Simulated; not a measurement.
# Infrared lines of NaHO

NaHO (space group R3m, No. 160); a = 3.748 Å and c = 7.393 Å. Zone-centre modes computed with PBEsol by linear response (a plane-wave cutoff of 420 eV and 9 × 9 × 9 k-points), at the computed lattice constants. Each line is drawn with a width of 8 cm⁻¹, chosen for the plot; the lines are those of transverse modes, and the longitudinal ones of polar modes lie higher.

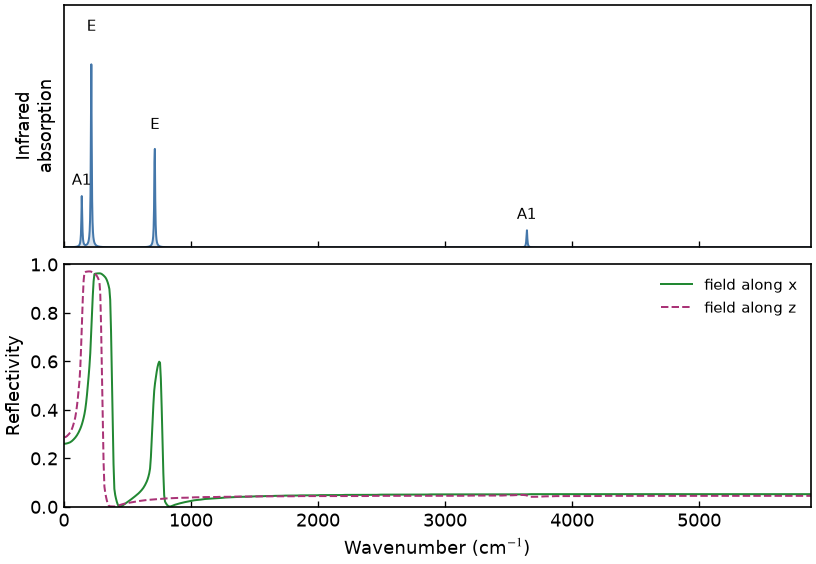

**At which wavenumber is the strongest infrared line?** 215.5 cm⁻¹.

**How many lines does the infrared spectrum show, counting those above 3 % of the strongest?** Four, although there are 6 optical modes at the zone centre.

```
frequency (cm⁻¹)  modes  symmetry  infrared (strongest = 100)
           140.9      1        A1                          28
           215.5      2         E                         100
           714.6      2         E                          59
          3643.8      1        A1                         9.6
```

With the field along x more than 80 % of the light is reflected from about 225 to 365 cm⁻¹: the reststrahlen band. The reflectivity treats each mode as an oscillator whose damping is assumed to be 2 % of its frequency.

The structure is taken as given: this run doesn't tell whether it is the form that the compound takes at room conditions.

Cost of the run (DFPT phonons, PBEsol, NaHO, 3 atoms, k-mesh 9×9×9, cutoff 420 eV): 32 s of wall time on 2 threads of Arm Neoverse V1, shared host.
